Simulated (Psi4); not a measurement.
# CH3N (methanimine): HF/aug-cc-pVTZ (density fitting)

What is the vertical electron affinity of CH3N (methanimine) at HF/aug-cc-pVTZ (density fitting)? 

Program for the calculation: Psi4 1.11.

3 further runs of the same task are left out: 2 that didn't finish, 1 set aside as unsound or not needed.

**What was measured.**

NIST CCCBDB quotes, for the gas: dipole moment 2 D.

How close the calculation comes is told below.

## (1) Starting point

CH3N: 5 atoms, total charge 0, spin state singlet. SMILES: `C=N`. The coordinates come from a PBE0-D4/def2-TZVP relaxation.

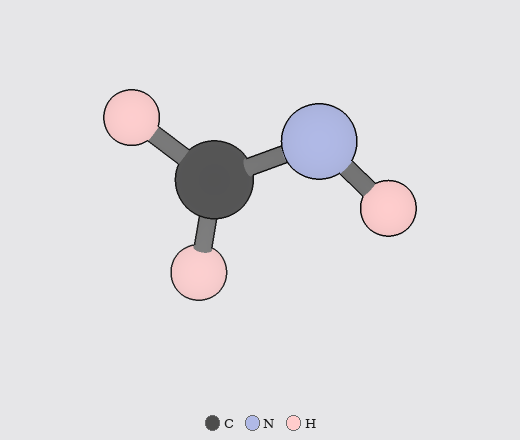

The structure, seen from a chosen angle (carbon dark grey, nitrogen light blue, hydrogen pink).

## (2) Energy and gradient at HF/aug-cc-pVTZ (density fitting)

Input file ch3n.py:

```python
import psi4

psi4.set_memory(1600000000)
psi4.set_num_threads(1)
psi4.core.set_output_file('ch3n.out', False)

geom = psi4.geometry("""
0 1
C     -0.037200    -0.386500     0.038000
N      0.623200     0.654300    -0.225900
H     -1.090200    -0.400600     0.342700
H      0.457500    -1.356900    -0.036200
H      0.046700     1.489800    -0.118600
symmetry c1
""")

psi4.set_options({
    'basis': 'aug-cc-pVTZ',
})

e_tot, wfn = psi4.gradient("hf", return_wfn=True)
print('gradient / Eh bohr^-1')
print(e_tot.np.round(6))
print(f'energy = {wfn.energy():.10f} Eh')
for k, v in sorted(psi4.core.scalar_variables().items()):
    print(f'{k:45s} {v:18.10f}')
```

The run is started by

```bash
$ python ch3n.py
```

ch3n.out:

```text
[...]
  Running in c1 symmetry.
[...]
  Nuclear repulsion =   33.051917185351492
[...]
  Multiplicity = 1
[...]
  Nalpha       = 8
  Nbeta        = 8
[...]
    Number of basis functions: 161
[...]
   @DF-RHF iter   1:   -93.99438212087475   -6.98091e-01   2.40962e-03 DIIS/ADIIS
[...]
   @DF-RHF iter  11:   -94.06979139409307   -1.66125e-11   3.34814e-09 DIIS
[...]
    Orbital Energies [Eh]
    ---------------------
    Doubly Occupied:
       1A    -15.564853     2A    -11.284605     3A     -1.214494
       4A     -0.843690     5A     -0.687426     6A     -0.606040
       7A     -0.453995     8A     -0.430765
[...]
  @DF-RHF Final Energy:   -94.06979139409307
   => Energetics <=
    Nuclear Repulsion Energy =             33.0519171853514919
    One-Electron Energy =                -192.0716786432689105
    Two-Electron Energy =                  64.9499700638243382
    Total Energy =                        -94.0697913940930732
[...]
 Multipole Moments:
 ------------------------------------------------------------------------------------
     Multipole            Electronic (a.u.)      Nuclear  (a.u.)        Total (a.u.)
 ------------------------------------------------------------------------------------
 L = 1.  Multiply by 2.5417464519 to convert [e a0] to [Debye]
 Dipole X            :          0.4922341           -1.2954626           -0.8032286
 Dipole Y            :          0.4284223           -0.6646495           -0.2362273
 Dipole Z            :         -0.1721968            0.4205186            0.2483218
 Magnitude           :                                                    0.8732944
[...]
  -Total Gradient:
     Atom            X                  Y                   Z
    ------   -----------------  -----------------  -----------------
       1       -0.008197047951    -0.007603809428     0.002898244854
       2        0.022059551186     0.005124649592    -0.006721362053
       3       -0.009314435704    -0.001647538481     0.002803933463
       4        0.004310937656    -0.007741036117    -0.000697060031
       5       -0.008859005188     0.011867734436     0.001716243768
[...]
```

On the terminal:

```text
gradient / Eh bohr^-1
[[-0.008197 -0.007604  0.002898]
 [ 0.02206   0.005125 -0.006721]
 [-0.009314 -0.001648  0.002804]
 [ 0.004311 -0.007741 -0.000697]
 [-0.008859  0.011868  0.001716]]
energy = -94.0697913941 Eh
CURRENT ENERGY                                    -94.0697913941
CURRENT REFERENCE ENERGY                          -94.0697913941
DD SOLVATION ENERGY                                 0.0000000000
HF KINETIC ENERGY                                  93.9058318330
HF POTENTIAL ENERGY                              -187.9756232271
HF TOTAL ENERGY                                   -94.0697913941
HF VIRIAL RATIO                                     2.0017459998
NUCLEAR REPULSION ENERGY                           33.0519171854
ONE-ELECTRON ENERGY                              -192.0716786433
PCM POLARIZATION ENERGY                             0.0000000000
PE ENERGY                                           0.0000000000
SCF ITERATION ENERGY                              -94.0697913941
SCF ITERATIONS                                     11.0000000000
SCF TOTAL ENERGY                                  -94.0697913941
TWO-ELECTRON ENERGY                                64.9499700638
```

Wall time 3.9 s (1 thread of AMD EPYC 7B13 (Zen 3), shared host); peak memory 0.28 GiB.

## (3) The doublet anion, same level

Input file input.json:

```json
{
  "schema_name": "qcschema_input",
  "schema_version": 1,
  "molecule": {
    "schema_name": "qcschema_molecule",
    "schema_version": 2,
    "symbols": ["C", "N", "H", "H", "H"],
    "geometry": [-0.07029781, -0.73037915, 0.07180959, 1.17767732, 1.2364478, -0.42688913, -2.06017942, -0.75702429, 0.64760914, 0.8645497, -2.56416938, -0.06840809, 0.08825021, 2.81531398, -0.22412152],
    "molecular_charge": -1,
    "molecular_multiplicity": 2,
    "fix_symmetry": "c1"
  },
  "driver": "gradient",
  "model": {
    "method": "scf",
    "basis": "aug-cc-pVTZ"
  },
  "keywords": {
    "reference": "rohf"
  }
}
```

The run is started by

```bash
$ psi4 --qcschema input.json -n 1 --memory 1600MB
```

stdout:

```text
[...]
  Running in c1 symmetry.
[...]
  Nuclear repulsion =   33.051917221447297
[...]
  Multiplicity = 2
[...]
  Nalpha       = 9
  Nbeta        = 8
[...]
    Number of basis functions: 161
[...]
   @DF-ROHF iter   1:   -93.76706294556178   -4.70772e-01   2.84933e-03 DIIS
[...]
   @DF-ROHF iter  14:   -94.04276513445831   -9.59943e-11   5.19203e-09 DIIS
[...]
    Orbital Energies [Eh]
    ---------------------
    Doubly Occupied:
       1A    -15.435220     2A    -11.153247     3A     -1.085524
       4A     -0.713181     5A     -0.555505     6A     -0.477554
       7A     -0.326114     8A     -0.302537
    Singly Occupied:
       9A      0.089654
[...]
  @DF-ROHF Final Energy:   -94.04276513445831
   => Energetics <=
    Nuclear Repulsion Energy =             33.0519172214472974
    One-Electron Energy =                -194.1177661799538612
    Two-Electron Energy =                  67.0230838240482569
    Total Energy =                        -94.0427651344583069
[...]
 Multipole Moments:
 ------------------------------------------------------------------------------------
     Multipole            Electronic (a.u.)      Nuclear  (a.u.)        Total (a.u.)
 ------------------------------------------------------------------------------------
 L = 1.  Multiply by 2.5417464519 to convert [e a0] to [Debye]
 Dipole X            :          4.5924315           -1.2954626            3.2969689
 Dipole Y            :          1.0107435           -0.6646495            0.3460940
 Dipole Z            :         -1.3958216            0.4205186           -0.9753030
 Magnitude           :                                                    3.4555753
[...]
  -Total Gradient:
     Atom            X                  Y                   Z
    ------   -----------------  -----------------  -----------------
       1       -0.003598150150    -0.007571809702     0.001569548568
       2        0.017296295622     0.003386170627    -0.005224927098
       3       -0.010860149160    -0.001001875723     0.003204230723
       4        0.004260598266    -0.007363502230    -0.000709168996
       5       -0.007098594578     0.012551017032     0.001160316803
[...]
```

The result, in JSON:

```text
{
 "driver": "gradient",
 "model": {
  "method": "scf",
  "basis": "aug-cc-pVTZ"
 },
 "success": true,
 "return_result": [-0.003598150149953794, -0.007571809701902854, 0.0015695485681355287, 0.01729629562248447, 0.003386170626981405, -0.0052249270977156315, -0.010860149159864552, -0.0010018757233214923, 0.0032042307231947703, 0.004260598265878018, -0.007363502229998153, -0.0007091689962766962, -0.00709859457766962, 0.012551017031506795, 0.001160316802846461],
 "properties": {
  "calcinfo_nbasis": 161,
  "calcinfo_nmo": 161,
  "calcinfo_nalpha": 9,
  "calcinfo_nbeta": 8,
  "calcinfo_natom": 5,
  "nuclear_repulsion_energy": 33.0519172214473,
  "return_energy": -94.0427651344583,
  "return_gradient": [-0.003598150149953794, -0.007571809701902854, 0.0015695485681355287, 0.01729629562248447, 0.003386170626981405, -0.0052249270977156315, -0.010860149159864552, -0.0010018757233214923, 0.0032042307231947703, 0.004260598265878018, -0.007363502229998153, -0.0007091689962766962, -0.00709859457766962, 0.012551017031506795, 0.001160316802846461],
  "scf_one_electron_energy": -194.11776617995386,
  "scf_two_electron_energy": 67.02308382404826,
  "scf_dipole_moment": [3.2969688946722813, 0.34609399903224003, -0.9753029805912461],
  "scf_total_energy": -94.0427651344583,
  "scf_total_gradient": [-0.003598150149953794, -0.007571809701902854, 0.0015695485681355287, 0.01729629562248447, 0.003386170626981405, -0.0052249270977156315, -0.010860149159864552, -0.0010018757233214923, 0.0032042307231947703, 0.004260598265878018, -0.007363502229998153, -0.0007091689962766962, -0.00709859457766962, 0.012551017031506795, 0.001160316802846461],
  "scf_iterations": 14
 }
}
```

It took 3.9 s on 1 thread of AMD EPYC 7B13 (Zen 3), shared host; peak memory 0.27 GiB.

## (4) Outcome

At HF/aug-cc-pVTZ (density fitting):

| quantity | value |
| --- | --- |
| singlet CH3N: total energy | -94.06979 Eh |
| singlet CH3N: dipole moment | 2.22 D |
| singlet CH3N: HOMO energy | -11.72 eV |
| singlet CH3N: LUMO energy | 0.76 eV |
| singlet CH3N: HOMO–LUMO gap | 12.48 eV |
| singlet CH3N: largest force on an atom | 1.215 eV/Å |
| doublet anion: total energy | -94.04277 Eh |
| doublet anion: largest force on an atom | 0.945 eV/Å |
| vertical electron affinity (to the doublet anion) | -0.735 eV |

What this shows: The anion lies 0.74 eV (17.0 kcal/mol) above the neutral: the electron isn't bound at this level, and such a value depends on the basis. Hartree–Fock misses the correlation that binds many anions. The largest force (singlet CH3N) is 1.21 eV/Å: the shape isn't a stationary point for this species at this level. At HF/aug-cc-pVTZ: The measured dipole moment is 2.00 D (NIST CCCBDB); the computed value is 0.22 D (11 %) too high. The HOMO (doublet anion) lies at positive energy, 0.71 eV: the electron is unbound at this level or held by a compact basis; values depend on the basis.
